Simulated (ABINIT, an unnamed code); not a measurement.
# NaHO (P2_1/m): G0W0 with ABINIT, start to end, part 2 of 3

Wanted: ground state, empty states, screening and self-energy for NaHO (P2_1/m).

ABINIT 10.8.3; LDA and many-body steps on it, plane waves. Known limits of the many-body steps: not at the basis limit; coarse k mesh.

So far. Step 2 (Ground state): The gap is direct, at Γ.

### Step 3. Bands along the symmetry lines

Level of this step: DFT, LDA, plane waves, norm-conserving pseudopotentials (ABINIT).

Levels along a band path, at the cheap level, show where the edges lie and whether the meshes to come will hold them.

run.abi reads:

```
acell 3*1.0 Angstrom
rprim 
  3.377892849400 0.000000000000 0.000000000000
  0.000000000000 3.372063600000 0.000000000000
  -1.555168605400 0.000000000000 5.386956247000
ntypat 3
znucl 11 1 8
natom 6
typat 1 1 2 2 3 3
xred 
  0.667027160000 0.250000000000 0.818371550000
  0.332972840000 0.750000000000 0.181628450000
  0.959471820000 0.250000000000 0.419055050000
  0.040528180000 0.750000000000 0.580944950000
  0.146226840000 0.750000000000 0.759474810000
  0.853773160000 0.250000000000 0.240525190000
pp_dirpath "pseudos"
pseudos "Na.upf, H.upf, O.upf"
ecut 38
iscf -2
irdden 1
kptopt 0
nkpt 81
kpt 
  0.00000000 0.00000000 0.00000000
  0.00000000 0.06250000 0.00000000
  0.00000000 0.12500000 0.00000000
  0.00000000 0.18750000 0.00000000
  0.00000000 0.25000000 0.00000000
  0.00000000 0.31250000 0.00000000
  0.00000000 0.37500000 0.00000000
  0.00000000 0.43750000 0.00000000
  0.00000000 0.50000000 0.00000000
  0.00000000 0.50000000 0.06250000
  0.00000000 0.50000000 0.12500000
  0.00000000 0.50000000 0.18750000
  0.00000000 0.50000000 0.25000000
  0.00000000 0.50000000 0.31250000
  0.00000000 0.50000000 0.37500000
  0.00000000 0.50000000 0.43750000
  0.00000000 0.50000000 0.50000000
  0.00000000 0.43750000 0.50000000
  0.00000000 0.37500000 0.50000000
  0.00000000 0.31250000 0.50000000
  0.00000000 0.25000000 0.50000000
  0.00000000 0.18750000 0.50000000
  0.00000000 0.12500000 0.50000000
  0.00000000 0.06250000 0.50000000
  0.00000000 0.00000000 0.50000000
  0.00000000 0.00000000 0.43750000
  0.00000000 0.00000000 0.37500000
  0.00000000 0.00000000 0.31250000
  0.00000000 0.00000000 0.25000000
  0.00000000 0.00000000 0.18750000
  0.00000000 0.00000000 0.12500000
  0.00000000 0.00000000 0.06250000
  0.00000000 0.00000000 0.00000000
  -0.06250000 0.00000000 0.06250000
  -0.12500000 0.00000000 0.12500000
  -0.18750000 0.00000000 0.18750000
  -0.25000000 0.00000000 0.25000000
  -0.31250000 0.00000000 0.31250000
  -0.37500000 0.00000000 0.37500000
  -0.43750000 0.00000000 0.43750000
  -0.50000000 0.00000000 0.50000000
  -0.50000000 0.06250000 0.50000000
  -0.50000000 0.12500000 0.50000000
  -0.50000000 0.18750000 0.50000000
  -0.50000000 0.25000000 0.50000000
  -0.50000000 0.31250000 0.50000000
  -0.50000000 0.37500000 0.50000000
  -0.50000000 0.43750000 0.50000000
  -0.50000000 0.50000000 0.50000000
  -0.43750000 0.50000000 0.43750000
  -0.37500000 0.50000000 0.37500000
  -0.31250000 0.50000000 0.31250000
  -0.25000000 0.50000000 0.25000000
  -0.18750000 0.50000000 0.18750000
  -0.12500000 0.50000000 0.12500000
  -0.06250000 0.50000000 0.06250000
  0.00000000 0.50000000 0.00000000
  -0.06250000 0.50000000 0.00000000
  -0.12500000 0.50000000 0.00000000
  -0.18750000 0.50000000 0.00000000
  -0.25000000 0.50000000 0.00000000
  -0.31250000 0.50000000 0.00000000
  -0.37500000 0.50000000 0.00000000
  -0.43750000 0.50000000 0.00000000
  -0.50000000 0.50000000 0.00000000
  -0.50000000 0.43750000 0.00000000
  -0.50000000 0.37500000 0.00000000
  -0.50000000 0.31250000 0.00000000
  -0.50000000 0.25000000 0.00000000
  -0.50000000 0.18750000 0.00000000
  -0.50000000 0.12500000 0.00000000
  -0.50000000 0.06250000 0.00000000
  -0.50000000 0.00000000 0.00000000
  -0.43750000 0.00000000 0.00000000
  -0.37500000 0.00000000 0.00000000
  -0.31250000 0.00000000 0.00000000
  -0.25000000 0.00000000 0.00000000
  -0.18750000 0.00000000 0.00000000
  -0.12500000 0.00000000 0.00000000
  -0.06250000 0.00000000 0.00000000
  0.00000000 0.00000000 0.00000000
istwfk *1
nband 23
nbdbuf 2
tolwfr 1e-08
nstep 40
prtwf 0
prtvol 0
indata_prefix "in"
outdata_prefix "out"
tmpdata_prefix "tmp"
```

The run is started by

```bash
$ OMP_NUM_THREADS=1 mpirun -n 4 abinit run.abi > log
```

Numbers of over 12 decimals in the logs are rounded to 6 here.

What it wrote:

```text
.Version 10.8.3 of ABINIT. v10.8.2 released Aug 2026.

 Symmetries : space group P2_1/m (# 11); Bravais mP (primitive monocl.)
[... echo of the input left out ...]
== DATASET  1 ==================================================================
-   mpi_nproc: 4, omp_nthreads: 1 (-1 if OMP is not activated)

--- !DatasetInfo
iteration_state: {dtset: 1, }
dimensions: {natom: 6, nkpt: 81, mband: 23, nsppol: 1, nspinor: 1, nspden: 1, mpw: 4666, }
cutoff_energies: {ecut:  38.0, pawecutdg:  -1.0, }
electrons: {nelect:   3.20000000E+01, charge:   0.00000000E+00, occopt:   1.00000000E+00, tsmear:   1.00000000E-02, }

 Real(R)+Recip(G) space primitive vectors, cartesian coordinates (Bohr,Bohr^-1):
 R(1)=  6.3832924  0.0000000  0.0000000  G(1)=  0.1566590  0.0000000  0.0452261
 R(2)=  0.0000000  6.3722767  0.0000000  G(2)=  0.0000000  0.1569298  0.0000000
 R(3)= -2.9388427  0.0000000 10.1798720  G(3)=  0.0000000  0.0000000  0.0982331
 Unit cell volume ucvol=  4.1407754E+02 bohr^3
 Angles (23,13,12)=  9.00000000E+01  1.06102981E+02  9.00000000E+01 degrees

 getcut: wavevector=  0.0000  0.0000  0.0000  ngfft=  36  36  60
         ecut(hartree)=     38.000   => boxcut(ratio)=   2.03246

--- Pseudopotential description ------------------------------------------------
- Na Generated using ONCVPSP code by D. R. Hamann
- 11.00000   9.00000  180309                  znucl, zion, pspdat
12 -1012 1 -1 1968                            pspcod,pspxc,lmax,lloc,mmax
     nproj     2     2     0
  pspatm : epsatm=    9.37365322
         --- l  ekb(1:nproj) -->
             0    2.664741   -0.674314
             1   -6.796556   -2.419774
 pspatm: atomic psp has been read  and splines computed

- H Generated using ONCVPSP code by D. R. Hamann
-  1.00000   1.00000  180309                  znucl, zion, pspdat
12 -1012 1 -1 1180                            pspcod,pspxc,lmax,lloc,mmax
     nproj     2     1     0
  pspatm : epsatm=    0.35439867
         --- l  ekb(1:nproj) -->
             0   -1.665338   -0.519510
             1   -0.275071
 pspatm: atomic psp has been read  and splines computed

- O Generated using ONCVPSP code by D. R. Hamann
-  8.00000   6.00000  201201                  znucl, zion, pspdat
12 -1012 2 -1 926                             pspcod,pspxc,lmax,lloc,mmax
     nproj     2     2     1
  pspatm : epsatm=    6.27558587
         --- l  ekb(1:nproj) -->
[...]
2   -1.033686
 pspatm: atomic psp has been read  and splines computed

--------------------------------------------------------------------------------

================================================================================
 prteigrs : about to open file out_EIG
 Non-SCF case, kpt    1 (  0.00000  0.00000  0.00000), residuals and eigenvalues=
  4.50E-09  6.48E-09  7.19E-09  2.58E-09  1.97E-09  4.24E-09  2.17E-09  2.22E-09
[...]
-3.2263E-02 -2.3085E-02 -2.0818E-02 -1.3076E-02  9.4708E-02  3.0014E-01
  3.1033E-01  3.8618E-01  4.0463E-01  5.0086E-01  5.1476E-01

--- !ResultsGS
iteration_state: {dtset: 1, }
comment   : Summary of ground state results
lattice_vectors:
- [  6.3832924,   0.0000000,   0.0000000, ]
- [  0.0000000,   6.3722767,   0.0000000, ]
- [ -2.9388427,   0.0000000,  10.1798720, ]
lattice_lengths: [   6.38329,    6.37228,   10.59559, ]
lattice_angles: [ 90.000, 106.103,  90.000, ] # degrees, (23, 13, 12)
lattice_volume:   4.1407754E+02
convergence: {deltae:  0.000E+00, res2:  0.000E+00, residm:  9.972E-09, diffor:  0.000E+00, }
etotal    :  -1.25528885E+02
entropy   :   0.00000000E+00
fermie    :  -1.30759379E-02
cartesian_stress_tensor: null
pressure_GPa: null
xred      :
- [  6.6703E-01,   2.5000E-01,   8.1837E-01, Na]
- [  3.3297E-01,   7.5000E-01,   1.8163E-01, Na]
- [  9.5947E-01,   2.5000E-01,   4.1906E-01,  H]
- [  4.0528E-02,   7.5000E-01,   5.8094E-01,  H]
- [  1.4623E-01,   7.5000E-01,   7.5947E-01,  O]
- [  8.5377E-01,   2.5000E-01,   2.4053E-01,  O]
cartesian_forces: null
force_length_stats: {min: null, max: null, mean: null, }

 Integrated electronic density in atomic spheres:
 ------------------------------------------------
 Atom  Sphere_radius  Integrated_density
[...]
================================================================================

 ----iterations are completed or convergence reached----

 Mean square residual over all n,k,spin=   41.062E-10; max=  99.725E-10
 reduced coordinates (array xred) for    6 atoms
[...]
0.146226840000      0.750000000000      0.759474810000
       0.853773160000      0.250000000000      0.240525190000

 cartesian coordinates (angstrom) at end:
    1      0.980441     0.843016     4.408532
    2      0.842284     2.529048     0.978425
    3      2.589292     0.843016     2.257431
    4     -0.766567     2.529048     3.129525
    5     -0.687173     2.529048     4.091258
    6      2.509897     0.843016     1.295699
 length scales=  1.889726125908  1.889726125908  1.889726125908 bohr
              =  1.000000000000  1.000000000000  1.000000000000 angstroms
 prteigrs : about to open file out_EIG
 Eigenvalues (hartree) for nkpt=  81  k points:
 kpt#   1, nband= 23, wtk=  1.00000, kpt=  0.0000  0.0000  0.0000 (reduced coord)
[...]
kpt#   2, nband= 23, wtk=  1.00000, kpt=  0.0000  0.0625  0.0000 (reduced coord)
[...]
kpt#   3, nband= 23, wtk=  1.00000, kpt=  0.0000  0.1250  0.0000 (reduced coord)
[...]
kpt#  80, nband= 23, wtk=  1.00000, kpt= -0.0625  0.0000  0.0000 (reduced coord)
[...]
0.09908    0.30031    0.31085    0.38598    0.40132    0.50254    0.51597
 kpt#  81, nband= 23, wtk=  1.00000, kpt=  0.0000  0.0000  0.0000 (reduced coord)
  -1.78820   -1.78750   -0.78296   -0.77995   -0.77745   -0.77732   -0.77542   -0.77516
  -0.64363   -0.62002   -0.21242   -0.14578   -0.03226   -0.02308   -0.02082   -0.01308
   0.09471    0.30014    0.31033    0.38618    0.40463    0.50086    0.51476

== END DATASET(S) ==============================================================
================================================================================

 -outvars: echo values of variables after computation  --------
            nband          23
             nkpt          81
          spgroup          11
 [... the other variables as echoed above ...]

 Calculation completed.
```

This step gave:

| Quantity | Value |
| --- | --- |
| gap | 2.933 eV |
| k of the valence top | 0, 0, 0 |
| k of the conduction bottom | 0, 0, 0 |
| least direct gap | 2.933 eV |

The gap is 2.933 eV, as in the run before at this level.

Electronic bands along the path, in eV, zero at the top of the highest filled band:

```csv
point,band 13,band 14,band 15,band 16,band 17,band 18,band 19,band 20
Γ,-0.52,-0.27,-0.21,0.00,2.93,8.52,8.80,10.86
Z,-1.78,-1.78,-0.22,-0.22,6.60,6.60,9.66,9.66
D,-1.42,-1.42,-0.22,-0.22,6.30,6.30,9.57,9.57
B,-0.44,-0.37,-0.18,-0.03,4.11,6.53,10.02,10.30
Γ,-0.52,-0.27,-0.21,0.00,2.93,8.52,8.80,10.86
A,-2.02,-1.28,-0.42,-0.09,6.15,6.64,9.12,10.17
E,-1.43,-1.43,-1.05,-1.05,8.32,8.32,8.72,8.72
Z,-1.78,-1.78,-0.22,-0.22,6.60,6.60,9.66,9.66
C2,-1.41,-1.41,-1.03,-1.03,8.27,8.27,8.47,8.47
Y2,-1.86,-1.43,-0.41,-0.10,6.24,6.68,9.21,10.07
Γ,-0.52,-0.27,-0.21,0.00,2.93,8.52,8.80,10.86
```

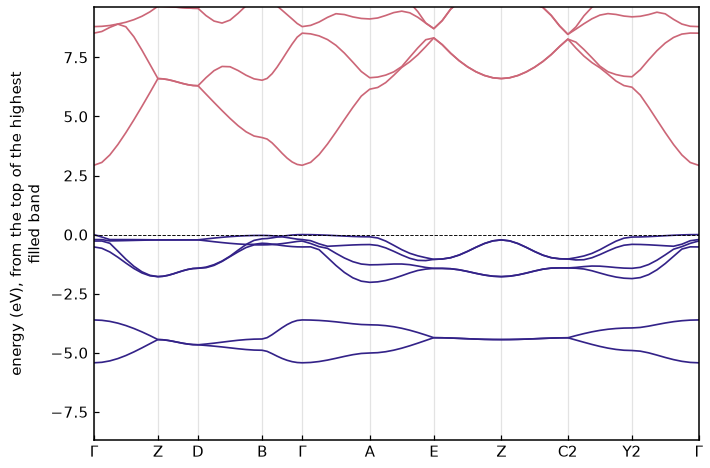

Electronic bands along the path; lines of filled and empty bands in two colours.

### Step 4. Empty states on the mesh, 4×4×2 mesh, 207 bands

The sums over transitions need many empty states on a uniform mesh; this step solves for them.

run.abi reads:

```
acell 3*1.0 Angstrom
rprim 
  3.377892849400 0.000000000000 0.000000000000
  0.000000000000 3.372063600000 0.000000000000
  -1.555168605400 0.000000000000 5.386956247000
ntypat 3
znucl 11 1 8
natom 6
typat 1 1 2 2 3 3
xred 
  0.667027160000 0.250000000000 0.818371550000
  0.332972840000 0.750000000000 0.181628450000
  0.959471820000 0.250000000000 0.419055050000
  0.040528180000 0.750000000000 0.580944950000
  0.146226840000 0.750000000000 0.759474810000
  0.853773160000 0.250000000000 0.240525190000
pp_dirpath "pseudos"
pseudos "Na.upf, H.upf, O.upf"
ecut 38
ngkpt 4 4 2
nshiftk 1
shiftk 0 0 0
kptopt 1
chksymbreak 0
irdden 1
istwfk *1
nband 207
prtvol 0
optdriver 6
gwr_task "HDIAGO"
paral_kgb 0
occopt 1
indata_prefix "in"
outdata_prefix "out"
tmpdata_prefix "tmp"
```

What it wrote:

```text
[banner, memory and clock lines left out]
.Version 10.8.3 of ABINIT. v10.8.2 released Aug 2026.

 Symmetries : space group P2_1/m (# 11); Bravais mP (primitive monocl.)
[... echo of the input left out ...]
== DATASET  1 ==================================================================
-   mpi_nproc: 4, omp_nthreads: 1 (-1 if OMP is not activated)

--- !DatasetInfo
iteration_state: {dtset: 1, }
dimensions: {natom: 6, nkpt: 18, mband: 207, nsppol: 1, nspinor: 1, nspden: 1, mpw: 4656, }
cutoff_energies: {ecut:  38.0, pawecutdg:  -1.0, }
electrons: {nelect:   3.20000000E+01, charge:   0.00000000E+00, occopt:   1.00000000E+00, tsmear:   1.00000000E-02, }

.Using double precision arithmetic; gwpc =  8

- Reading GS density from: in_DEN

--- Pseudopotential description ------------------------------------------------
- Na Generated using ONCVPSP code by D. R. Hamann
- 11.00000   9.00000  180309                  znucl, zion, pspdat
12 -1012 1 -1 1968                            pspcod,pspxc,lmax,lloc,mmax
     nproj     2     2     0
  pspatm : epsatm=    9.37365322
         --- l  ekb(1:nproj) -->
             0    2.664741   -0.674314
             1   -6.796556   -2.419774
 pspatm: atomic psp has been read  and splines computed

- H Generated using ONCVPSP code by D. R. Hamann
-  1.00000   1.00000  180309                  znucl, zion, pspdat
12 -1012 1 -1 1180                            pspcod,pspxc,lmax,lloc,mmax
     nproj     2     1     0
  pspatm : epsatm=    0.35439867
         --- l  ekb(1:nproj) -->
             0   -1.665338   -0.519510
             1   -0.275071
 pspatm: atomic psp has been read  and splines computed

- O Generated using ONCVPSP code by D. R. Hamann
-  8.00000   6.00000  201201                  znucl, zion, pspdat
12 -1012 2 -1 926                             pspcod,pspxc,lmax,lloc,mmax
     nproj     2     2     1
  pspatm : epsatm=    6.27558587
         --- l  ekb(1:nproj) -->
             0    6.026028    0.816167
             1   -4.798959   -1.172522
             2   -1.033686
 pspatm: atomic psp has been read  and splines computed

   1.02423282E+03                                ecore*ucvol(ha*bohr**3)

 Total charge density [el/Bohr^3]
)     Maximum=    2.6929E+00  at reduced coord.    0.6111    0.2500    0.8333
)     Minimum=    2.0047E-03  at reduced coord.    0.5000    0.5833    0.4833
   Integrated=    3.2000E+01

 === KS gaps after direct diagonalization ===
 Direct band gap semiconductor
 Fundamental gap:     2.933 (eV)
   VBM:    -0.356 (eV) at k: [ 0.0000E+00,  0.0000E+00,  0.0000E+00]
   CBM:     2.577 (eV) at k: [ 0.0000E+00,  0.0000E+00,  0.0000E+00]
 Direct gap:         2.933 (eV) at k: [ 0.0000E+00,  0.0000E+00,  0.0000E+00]

== END DATASET(S) ==============================================================

 -outvars: echo values of variables after computation  --------
           etotal      0.0000000000E+00
            nband         207
             nkpt          18
          spgroup          11
 [... the other variables as echoed above ...]

 Calculation completed.
```

Numbers from this step:

```yaml
gap: 2.933 eV
k_of_the_valence_top: 0, 0, 0
k_of_the_conduction_bottom: 0, 0, 0
least_direct_gap: 2.933 eV
k_points_computed: 18
lowest_point_of_the_top_converged_band_above_the_valence_top: 113.3583 eV
```

On this mesh the gap is 2.933 eV.

### Step 5. Screening, 4×4×2 mesh, 199 bands, screening to 217.7 eV

The RPA dielectric matrix is built and inverted for each q.

This step: RPA screening on LDA, plane waves, norm-conserving pseudopotentials.

run.abi: that of step 4 with these lines changed.

```diff
@@ -24,10 +24,11 @@
 chksymbreak 0
-irdden 1
 istwfk *1
-nband 207
-prtvol 0
-optdriver 6
-gwr_task "HDIAGO"
-paral_kgb 0
 occopt 1
+irdwfk 1
+optdriver 3
+nband 199
+ecuteps 8
+inclvkb 2
+awtr 1
+symchi 1
 indata_prefix "in"
```

What it wrote:

```text
.Version 10.8.3 of ABINIT. v10.8.2 released Aug 2026.

 Symmetries : space group P2_1/m (# 11); Bravais mP (primitive monocl.)
[... echo of the input left out ...]
== DATASET  1 ==================================================================
-   mpi_nproc: 4, omp_nthreads: 1 (-1 if OMP is not activated)

--- !DatasetInfo
iteration_state: {dtset: 1, }
dimensions: {natom: 6, nkpt: 18, mband: 199, nsppol: 1, nspinor: 1, nspden: 1, mpw: 4656, }
cutoff_energies: {ecut:  38.0, pawecutdg:  -1.0, }
electrons: {nelect:   3.20000000E+01, charge:   0.00000000E+00, occopt:   1.00000000E+00, tsmear:   1.00000000E-02, }

 SCREENING: Calculation of the susceptibility and dielectric matrices

 Based on a program developped by R.W. Godby, V. Olevano, G. Onida, and L. Reining.
 Incorporated in ABINIT by V. Olevano, G.-M. Rignanese, and M. Torrent.
.Using double precision arithmetic ; gwpc =  8

[... cell and pseudopotentials left out ...]
--------------------------------------------------------------------------------

 ==== K-mesh for the wavefunctions ====
 Number of points in the irreducible wedge :    18
[... list of points left out ...]
 Together with  4 symmetry operations and time-reversal symmetry
 yields    32 points in the full Brillouin Zone.

 ==== Q-mesh for the screening function ====
 Number of points in the irreducible wedge :    18
[... list of points left out ...]
 Together with  4 symmetry operations and time-reversal symmetry
 yields    32 points in the full Brillouin Zone.

 setmesh: FFT mesh size selected  =    30x   30x   45
          total number of points  =        40500

 vcoul_init : cutoff-mode = AUXILIARY_FUNCTION
 q-points for optical limit:   1
     1)      0.000010    0.000020    0.000030

- screening: taking advantage of time-reversal symmetry
- Maximum band index for partially occupied states nbvw = 16
- Remaining bands to be divided among processors   nbcw = 183
- Number of bands treated by each node ~45

 Number of electrons calculated from density =   32.0000; Expected =   32.0000
 average of density, n =  0.077280
 r_s =    1.4564
 omega_plasma =   26.8157 [eV]

 calculating chi0 at frequencies [eV] :
  1    0.000000E+00    0.000000E+00
  2    0.000000E+00    2.681574E+01

--------------------------------------------------------------------------------
  q-point number  1        q = ( 0.000000, 0.000000, 0.000000) [r.l.u.]
--------------------------------------------------------------------------------
[... chi0 elements left out ...]
 For q-point:  0.000010 0.000020 0.000030
  dielectric constant =   2.3954
  dielectric constant without local fields =   2.6493

  Average fulfillment of the sum rule on Im[epsilon] for q-point    1 :     69.59  [%]
[... wings left out ...]
  q-point number  2        q = ( 0.250000, 0.000000, 0.000000) [r.l.u.]
--------------------------------------------------------------------------------
[... chi0 elements left out ...]
  Average fulfillment of the sum rule on Im[epsilon] for q-point    2 :     76.12  [%]

 [... 16 further q-points ...]
```

This step gave:

```yaml
eps_infinity_with_local_fields_on_this_mesh_along_the_program_s_q_direction: 2.395
the_same_without_local_fields: 2.649
plasma_frequency: 26.82 eV
plane_waves_in_the_screening_matrix: 431
```

Local fields lower ε∞ by 10 %. On a Γ-centred mesh this coarse the value itself is usually too large, while a short band sum pulls it down.

(Part 2 of 3 ends here.)

[Paths, hosts, dates, memory and timing lines, banners, echoed tables and standing remarks are left out of the program output.]

[Logs are printed without paths, hosts, clocks, repeated set-up lines and the standing remarks that a program may print on its own settings, such as how far it seeks lower states.]

[Runs of the session that timed out or met a known fault of the program may be left out.]

[Hosts, paths, dates, database ids (printed as entryN), source tags and the programs' standing remarks are cut or masked in the printed files.]

[G0W0 gaps are taken among the corrected bands and points alone; a level outside them can change the order at an edge.]

[Where the unnamed code stands beside ABINIT at settings called matched, ABINIT's density can come from a denser mesh and the files from another edition; pairs whose starting gaps differed by over 0.03 eV were left out, so agreement reads better than it is.]
